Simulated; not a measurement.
## Geometry relaxation, with input and output: CuSi₃₂ (charge +1) (part 1 of 3)

- system: CuSi₃₂ (defect cell, 33 atoms in the cell, total charge +1)
- method: DFT PBEsol, scalar-relativistic, plane waves, PAW, spin-polarised

The structure derives from a Materials Project entry. It belongs to a series of runs on one base structure; here: Cu interstitial, charge +1, atoms relaxed at the host's cell.

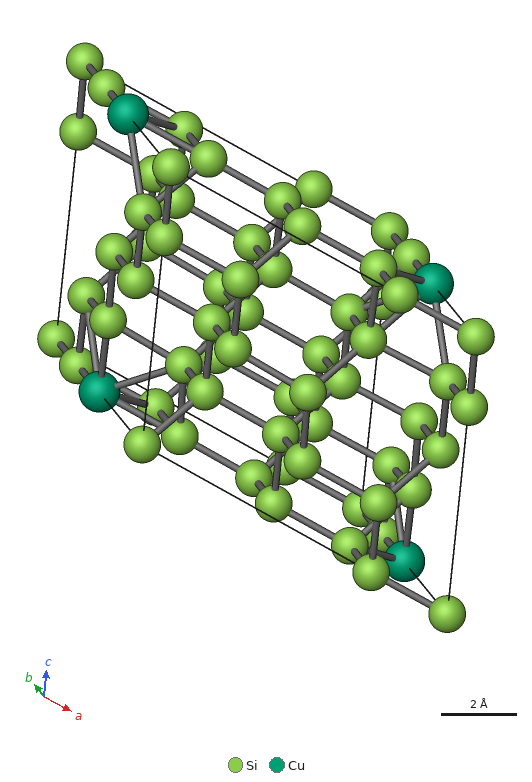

Fig. 1: The input geometry (ball-and-stick view of the cell of the calculation, seen slightly off an axis). An atom can appear more than once, as a periodic image.

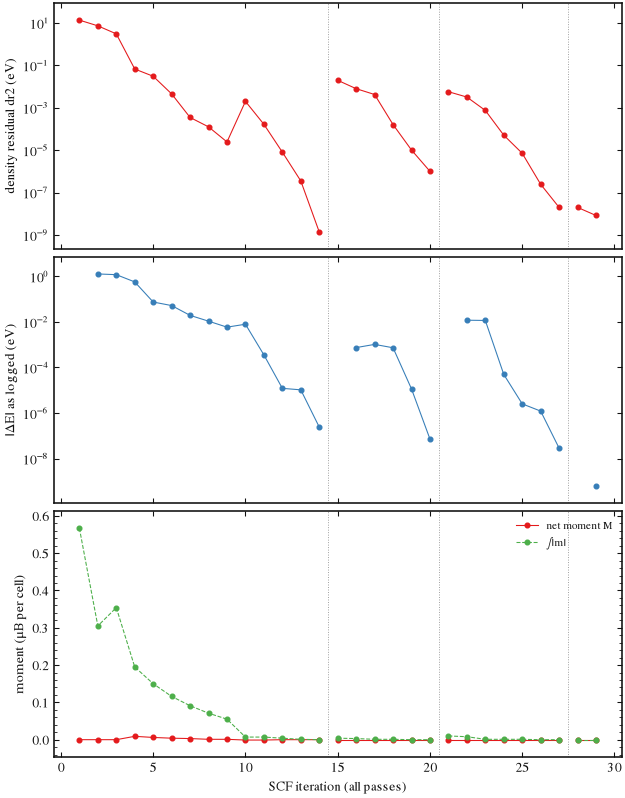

Fig. 2: Convergence of the self-consistent field: density residual dr2, size of the energy change and magnetic moment against the SCF iteration. The dotted lines part the SCF passes of the relaxation: geometry steps, rejected trials and re-solves on a re-selected basis. The passes take 14, 6, 7 and 2 iterations. The net moment stays at 0.0 μB per cell, and ∫|m| falls to zero.

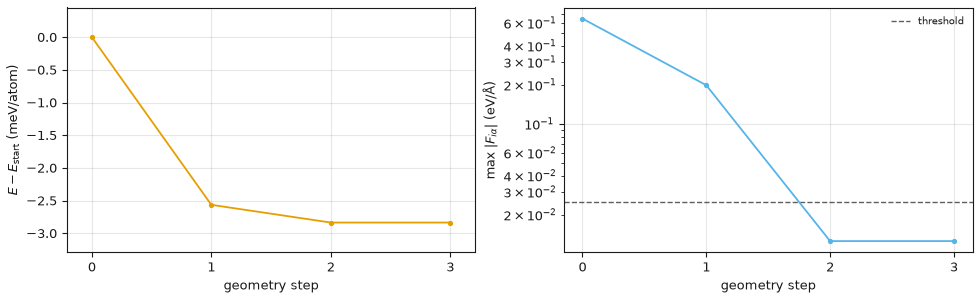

Fig. 3: Progress of the relaxation, step by step (the first geometry is step 0 here and step 1 in the log).

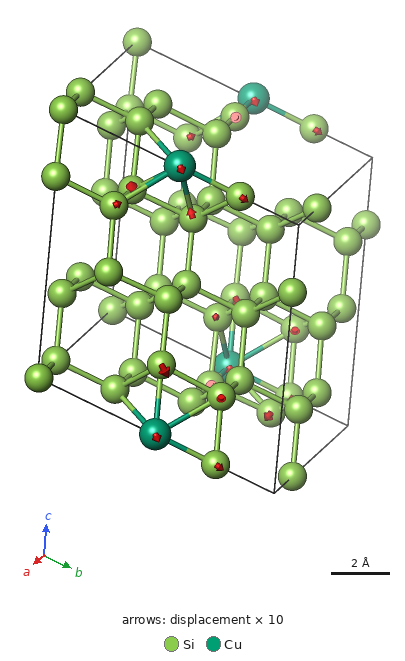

Fig. 4: The starting structure with the displacements as red arrows, magnified 10 times (ball-and-stick view of the cell of the calculation, seen slightly off an axis). The largest move is that of Si5, 0.057 Å. By element the largest moves are Si 0.057 Å, Cu 0.035 Å. The lattice vectors keep their values. Distances before and after: Si1–Cu33 2.482 → 2.423 Å, Si1–Si31 2.426 → 2.382 Å, Si27–Cu33 2.773 → 2.732 Å, Si11–Si31 2.423 → 2.382 Å. Among the angles that change: Si21–Si9–Si27 110.5° → 108.1°, Si1–Si22–Si5 114.6° → 112.4°, Si30–Si11–Cu33 177.5° → 179.7°. After 3 geometry steps the energy has fallen by 2.8 meV per atom. The largest force component goes from 0.65 to 0.013 eV/Å. (Atoms are counted from 1 in the order of the input.)

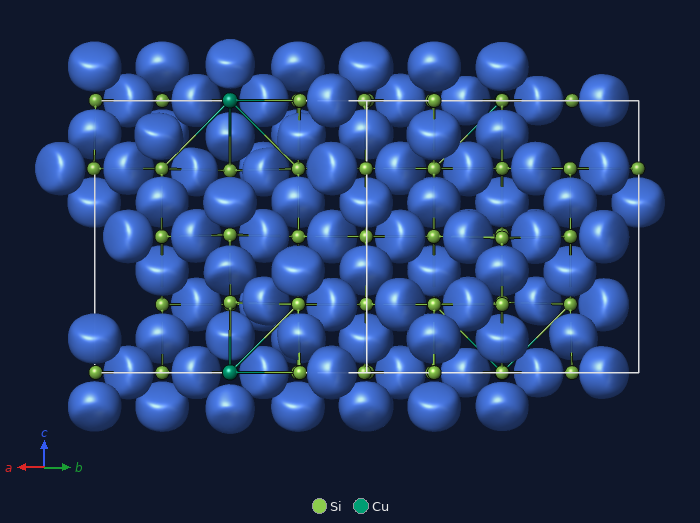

Fig. 5: Isosurface of the electron localisation function at 0.75 (blue), seen along [110]. Only the valence region is drawn (cores and ρ < 0.01 e/Å³ removed). Sticks mark near contacts. The outline is the calculation cell. The ELF exceeds this value in 64 regions between bonded Si–Si atoms (shared pairs), counted in one cell of 33 atoms.  Values along the shortest contacts: Si–Si (2.34 Å): the ELF peaks at about 0.95 between the atoms (a shared electron pair). Cu–Si (2.42 Å): the ELF is about 0.35 at the midpoint. The fields are those of the smooth PAW valence density.

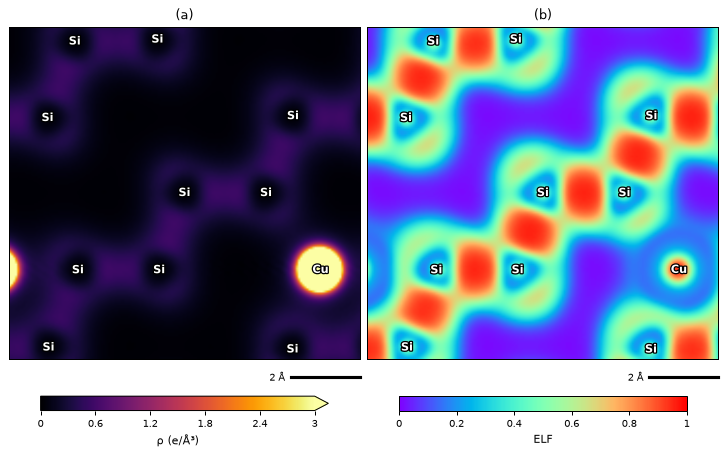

Fig. 6: (a) valence charge density (pseudo); (b) electron localisation function on the (101̄) plane of the calculation cell. Atoms in the plane: Si and Cu. Si–Si (2.35 Å): the density is about 0.56 e/Å³ at the midpoint, a local maximum along the line; the ELF peaks at about 0.95 between the atoms (a covalent bond). Cu–Si (2.42 Å): ρ is about 0.35 e/Å³ halfway; the ELF is about 0.35 at the midpoint. Cu–Si (2.72 Å): ρ at the midpoint is about 0.26 e/Å³; the ELF is about 0.35 at the midpoint. Away from the nuclei the density in this plane falls to 0.02 e/Å³ at its lowest. The strong features right at Cu lie inside the PAW spheres (semicore, d or f shells) and say nothing about bonding.

The input and output of the run follow.

Input file:
```yaml
crystal:
  lattice:
    - [5.4338341026, 5.4338341026, -5.4338341026]
    - [-5.4338341026, -5.4338341026, -5.4338341026]
    - [-5.4338341026, 5.4338341026, 5.4338341026]
  atoms:
    - { symbol: Si, position: [0.2640324728, 0.5002902919, 0.0031000768] }
    - { symbol: Si, position: [0.5010468624, 0.2487232098, 0.0009540137] }
    - { symbol: Si, position: [0.7502382037, -0.0006028309, 0.0006922597] }
    - { symbol: Si, position: [0.7499927143, 0.5000252787, 0.5006156013] }
    - { symbol: Si, position: [0.0031304818, 0.4969838817, 0.2631084945] }
    - { symbol: Si, position: [0.2522800639, 0.2506773059, 0.2518810425] }
    - { symbol: Si, position: [0.5016820679, 0.000176765, 0.2501892331] }
    - { symbol: Si, position: [0.7520619368, 0.7510927867, 0.251791202] }
    - { symbol: Si, position: [0.0007392796, 0.7529960678, 0.0013167892] }
    - { symbol: Si, position: [0.5010217962, 0.499874711, 0.7498923221] }
    - { symbol: Si, position: [0.7401558308, 0.2422979458, 0.7394158138] }
    - { symbol: Si, position: [0.0013347683, 0.2486130958, 0.5008306953] }
    - { symbol: Si, position: [0.2503333183, 0.0001298578, 0.5009782304] }
    - { symbol: Si, position: [0.5013978375, 0.748842097, 0.5011967006] }
    - { symbol: Si, position: [0.0013267918, -0.0005548106, 0.750045725] }
    - { symbol: Si, position: [0.2524025482, 0.7512641837, 0.75189726] }
    - { symbol: Si, position: [0.2561060145, 0.7542593229, 0.0067079133] }
    - { symbol: Si, position: [0.5075773558, 0.4998221181, 0.0009047578] }
    - { symbol: Si, position: [0.7509153377, 0.2494651567, 0.0013769969] }
    - { symbol: Si, position: [0.7512309142, 0.7501141184, 0.5007048522] }
    - { symbol: Si, position: [0.0046482203, 0.7512965961, 0.2552025679] }
    - { symbol: Si, position: [0.2541726129, 0.5029559283, 0.2531482283] }
    - { symbol: Si, position: [0.5012733779, 0.2499175204, 0.2509463899] }
    - { symbol: Si, position: [0.7513395077, 0.0001867671, 0.2508402194] }
    - { symbol: Si, position: [0.0013717943, 0.0059595263, 0.0010700158] }
    - { symbol: Si, position: [0.5010352314, 0.7498074342, 0.7508163772] }
    - { symbol: Si, position: [0.7503550356, 0.5014792304, 0.7465921133] }
    - { symbol: Si, position: [0.0012711964, 0.4998813581, 0.5078626231] }
    - { symbol: Si, position: [0.2513708957, 0.2500855511, 0.5008409029] }
    - { symbol: Si, position: [0.4947929083, -0.0066948653, 0.4945042439] }
    - { symbol: Si, position: [0.0012462958, 0.2454490546, 0.7476234745] }
    - { symbol: Si, position: [0.251308597, 0.0001008865, 0.7507423441] }
    - { symbol: Cu, position: [-0.0006279693, 0.4970559563, 0.0033746418], spin: 2.0 }
  host:
    lattice:
      - [0.0, 2.7169170513, 2.7169170513]
      - [2.7169170513, 0.0, 2.7169170513]
      - [2.7169170513, 2.7169170513, 0.0]
    atoms:
      - { symbol: Si, position: [0.25, 0.25, 0.25] }
      - { symbol: Si, position: [0.0, 0.0, 0.0] }
total_charge: 1
basis:
  ecutwfc: 420
  xc_grid: 2
kpoints:
  mp_grid: { grid: [3, 3, 3], shift: [0.0, 0.0, 0.0] }
hamiltonian:
  xc: pbesol
scf:
  occupations: { method: gaussian, width: 0.02 }
output:
  forces: true
  stress: false
  eigenvalues: true
  populations: true
  charged_corrections:
    defect_position: [0.0, 0.5, 0.0]
    epsilon: [[13.2922, 0.0, 0.0], [0.0, 13.2922, 0.0], [0.0, 0.0, 13.2922]]
  write_density: true
  write_potential: true
  elf: true
  volumetric_format: npy
magnetization:
  spin_polarized: true
relax:
  adjacent_minimum: "off"
  f_tol: 0.025
  max_steps: 45
```

Launched with:
```bash
dft run input.yaml --threads 4 --pin off --max-ram 10240MiB --backend cpu --events-out ev --progress --plain --runs-dir out
```

Log:
```
Engine: dft, x86_64-unknown-linux-gnu
Pseudopotentials: kind: paw
Pseudopotential: Si, paw, valence charge 4, recommended cutoff 420 eV (normal), Si.paw
Pseudopotential: Cu, paw, valence charge 19, recommended cutoff 420 eV (normal), Cu.paw
Functional definition: PBEsol
  exchange = pbesol_x
  correlation = pbesol_c
Crystal: 33 atoms, lattice volume = 641.770 Å³
Basis set: ecut = 420 eV, 12527 PW (Γ), exchange–correlation on 128×128×128 points (8 copies of the dense FFT grid, shifted against one another)
Bands: 107, of which v1, the nominal top of the filled ones, is band 73 counted from 1 (72 counted from 0)
Symmetry: 1 space group operations
Space group: P1 (ITA 1), of the structure as read, at distance tolerance 8.6e-5 Å
Magnetic group: BNS 1.1 (UNI 1), of the structure as read, at distance tolerance 8.6e-5 Å
k-points: 14 of 27 (time reversal used)
Non-local potential: Si, projectors of the file, l = 0: 2, l = 1: 2, l = 2: 2
Non-local potential: Cu, projectors of the file, l = 0: 3, l = 1: 2, l = 2: 3, l = 3: 1
PAW form: soft (Blöchl's): semilocal exchange-correlation on the pseudo side does not see the compensation charge
PAW frozen core: Si, regenerated for the run's functional, and the local potential with it (the file was generated under x = pbe(κ = 0.804, μ = 0.2195149727645171), c = pbe(β = 0.06672455060314922))
PAW frozen core: Cu, regenerated for the run's functional, and the local potential with it (the file was generated under x = pbe(κ = 0.804, μ = 0.2195149727645171), c = pbe(β = 0.06672455060314922))
PAW one-centre angular grid: Si, 110 points (default); XC on 64 Gauss nodes
PAW one-centre angular grid: Cu, 590 points (default); XC on 64 Gauss nodes
Initial density: superposition of atomic densities (chi_scale 0.1, normalization cell)
Starting moments: Σ|m| = 2 μB on 1 of 33 sites
Initial wavefunctions: pseudopotential atomic-orbital guess
Functional: x = pbesol(κ = 0.804, μ = 0.12345679012345678), c = pbesol(β = 0.046)
SCF iter   1: F=—  HF=-26485.006412 eV  |F-HF|=—  |Δ(HF+E_count)|=         —  Δρ=4.59e-2 (↑4.59e-2 ↓3.34e-2)  dr2=1.35e1  dr2_m=6.10e0  M=0.000 μB ∫|m|=0.567 μB  β_m=0.30  ethr=3.10e-3  ⟨swp⟩=6.6  Hψ=14140  notcnv=0  defer=158
preconditioner: auto → Resta (q_TF=auto, 2.132 Å⁻¹)  ε∞=5.8  [insulator: Δε(μ)=0.241 eV  Ē_g=7.876 eV  σ=0.020 eV  W_gap=1.00  n_scr=86 (ndim 8)  ℏωp=17.2 eV  f_vac=0.000  D(μ)=0.00/eV (n_scr^D=0)  ε∞_Penn≈5.8]
spin=Collinear: Resta preconditioning applied to the charge; magnetization (m = ρ↑ − ρ↓) channel mixes plain (no charge-response kernel on spin).
SCF iter   2: F=—  HF=-26483.727965 eV  |F-HF|=—  |Δ(HF+E_count)|=    1.28e0  Δρ=3.33e-2 (↑2.83e-2 ↓3.33e-2)  dr2=7.25e0  dr2_m=3.88e0  M=0.000 μB ∫|m|=0.305 μB  β_m=0.30  ethr=3.10e-3  ⟨swp⟩=2.0  Hψ=4730  notcnv=0  defer=683
SCF iter   3: F=—  HF=-26482.535381 eV  |F-HF|=—  |Δ(HF+E_count)|=    1.19e0  Δρ=2.71e-2 (↑2.71e-2 ↓1.24e-2)  dr2=3.04e0  dr2_m=1.80e0  M=0.000 μB ∫|m|=0.354 μB  β_m=0.30  ethr=3.10e-3  ⟨swp⟩=2.1  Hψ=3876  notcnv=0  defer=690
SCF iter   4: F=—  HF=-26481.963255 eV  |F-HF|=—  |Δ(HF+E_count)|=   5.72e-1  Δρ=1.45e-2 (↑1.39e-2 ↓1.45e-2)  dr2=6.68e-2  dr2_m=1.17e0  M=0.009 μB ∫|m|=0.195 μB  β_m=0.30  ethr=2.09e-3  ⟨swp⟩=2.1  Hψ=4732  notcnv=0  defer=794
SCF iter   5: F=—  HF=-26482.038020 eV  |F-HF|=—  |Δ(HF+E_count)|=   7.48e-2  Δρ=1.07e-2 (↑1.03e-2 ↓1.07e-2)  dr2=3.04e-2  dr2_m=6.44e-1  M=0.006 μB ∫|m|=0.150 μB  β_m=0.30  ethr=4.58e-5  ⟨swp⟩=2.1  Hψ=3764  notcnv=0  defer=794
SCF iter   6: F=—  HF=-26482.090319 eV  |F-HF|=—  |Δ(HF+E_count)|=   5.23e-2  Δρ=7.99e-3 (↑7.60e-3 ↓7.99e-3)  dr2=4.48e-3  dr2_m=3.57e-1  M=0.004 μB ∫|m|=0.116 μB  β_m=0.30  ethr=2.08e-5  ⟨swp⟩=2.0  Hψ=3597  notcnv=0  defer=794
SCF iter   7: F=—  HF=-26482.109703 eV  |F-HF|=—  |Δ(HF+E_count)|=   1.94e-2  Δρ=5.86e-3 (↑5.86e-3 ↓5.73e-3)  dr2=3.47e-4  dr2_m=1.97e-1  M=0.003 μB ∫|m|=0.091 μB  β_m=0.30  ethr=3.07e-6  ⟨swp⟩=2.1  Hψ=4470  notcnv=0  defer=794
SCF iter   8: F=—  HF=-26482.120509 eV  |F-HF|=—  |Δ(HF+E_count)|=   1.08e-2  Δρ=4.38e-3 (↑4.38e-3 ↓4.27e-3)  dr2=1.25e-4  dr2_m=1.10e-1  M=0.001 μB ∫|m|=0.071 μB  β_m=0.30  ethr=2.38e-7  ⟨swp⟩=2.0  Hψ=4415  notcnv=0  defer=794
Mixer restart at iter 8: flushing history
spin-set hold released at iteration 8 (site moments contracting): the magnetisation degrees of freedom join the quasi-Newton model from the next iteration; the mixer history was flushed
SCF iter   9: F=—  HF=-26482.126394 eV  |F-HF|=—  |Δ(HF+E_count)|=   5.89e-3  Δρ=3.23e-3 (↑3.23e-3 ↓3.23e-3)  dr2=2.43e-5  dr2_m=6.14e-2  M=0.001 μB ∫|m|=0.055 μB  β_m=0.65  ethr=8.57e-8  ⟨swp⟩=2.1  Hψ=4250  notcnv=0  defer=794
SCF iter  10: F=—  HF=-26482.134315 eV  |F-HF|=—  |Δ(HF+E_count)|=   7.92e-3  Δρ=3.52e-4 (↑3.52e-4 ↓3.23e-4)  dr2=1.99e-3  dr2_m=1.07e-5  M=-0.001 μB ∫|m|=0.007 μB  β_m=0.48  ethr=1.66e-8  ⟨swp⟩=3.5  Hψ=6520  notcnv=0  defer=794
SCF iter  11: F=—  HF=-26482.133959 eV  |F-HF|=—  |Δ(HF+E_count)|=   3.56e-4  Δρ=1.10e-4 (↑9.67e-5 ↓1.10e-4)  dr2=1.65e-4  dr2_m=9.90e-6  M=-0.001 μB ∫|m|=0.007 μB  β_m=0.45  ethr=1.66e-8  ⟨swp⟩=3.1  Hψ=5888  notcnv=0  defer=794
SCF iter  12: F=—  HF=-26482.133947 eV  |F-HF|=—  |Δ(HF+E_count)|=   1.21e-5  Δρ=3.63e-5 (↑3.07e-5 ↓3.63e-5)  dr2=8.03e-6  dr2_m=4.13e-6  M=-0.000 μB ∫|m|=0.004 μB  β_m=0.73  ethr=1.07e-8  ⟨swp⟩=16.6  Hψ=27880  notcnv=0
SCF iter  13: F=—  HF=-26482.133957 eV  |F-HF|=—  |Δ(HF+E_count)|=   1.04e-5  Δρ=6.96e-6 (↑4.93e-6 ↓6.96e-6)  dr2=3.52e-7  dr2_m=1.09e-7  M=-0.000 μB ∫|m|=0.001 μB  β_m=0.86  ethr=5.50e-9  ⟨swp⟩=11.1  Hψ=23031  notcnv=0
SCF iter  14: F=-26482.133958 eV  HF=-26482.133958 eV  |F-HF|=3.94e-9  |Δ(HF+E_count)|=   2.41e-7  Δρ=9.87e-7 (↑6.98e-7 ↓9.87e-7)  dr2=1.38e-9  dr2_m=3.99e-9  M=-0.000 μB ∫|m|=0.000 μB  ethr=2.41e-10  ⟨swp⟩=8.5  Hψ=16095  notcnv=0
WARN: the starting moments were not kept: the SCF closed with an absolute magnetisation of 1.9e-4 μB, where they sum to 2 μB in size (1 site). That is at most 0.1 of that sum. Measured as dr2_m measures the in/out step, that magnetisation stands 1.4e-9 eV from none, at or under the dr2_threshold of 1.6e-5 eV: it is no larger than a step whose dr2_m would equal this threshold. The system may hold no moment; this SCF shows only that its start led to no more than that. To try another start: raise the starting moments (crystal.atoms[].spin, magnetization.per_species, magnetization.initial_magnetization, or on a non-collinear deck that types none of these the spinor_matrix: blocks that start its atoms; where the total moment is fixed, keep their sum and leave initial_magnetization as it is; typed ones take the place of any that the run laid by itself, positive ones on a crystal's lanthanoids without a Hubbard term where scf.initial_density.shell_occupations: [] is typed) or, if the notice of its spin-set hold's release reads "site moments contracting" or "site moments show no strong build", lengthen the hold (scf.mixing.spin_hold: { on: { confirm: 4 } }). Each may lead to a state that holds a moment. A second SCF, from the converged charge density, with the starting moments and any scf.initial_density.shell_occupations laid on it anew, would have followed, and was not run: the deck does not ask for one (magnetization.retry_lost_moments is false, the default). To let it run, set magnetization.retry_lost_moments: true and run the deck again, where that key's refused combinations let it; where memory then withholds it, that run's warning says so.
SCF 1 converged in 14 iterations: F = -26482.133958 eV  dr2 = 1.38e-9
  greatest PAW one-centre occupation: 1.000 electrons in one spin orbital (limit 2), on the Cu atom at site 32 (counted from 0), in its partial waves of l = 0
relax step   1: F+E_penalty+E_count = -26482.13395763 eV  Δ(F+E_penalty+E_count) = +0.000e0 eV  max|allowed force component| = 6.481e-1 eV/Å  Δτ_max = 0.0000 Å  (14 SCF iters, dr2 threshold 1.56e-5 eV, accepted)
Initial density: handed on by an earlier stage of this run
Starting moments: Σ|m| = 2 μB on 1 of 33 sites; this step starts from the density that it was given
Initial wavefunctions: those handed on with the density
iter 1 solved again at ethr=1.11e-5 eV; its pass at ethr=3.10e-3 eV (dr2=1.63e-2 eV) is discarded
```

The PBEsol relaxation behind this (33 atoms in its input) needed 4.7 min (wall time) on 4 threads of Intel Xeon Platinum 8259CL (Skylake/Cascade Lake), with a peak memory of 2.7 GiB. The machine was shared with other jobs. The program was a development build.
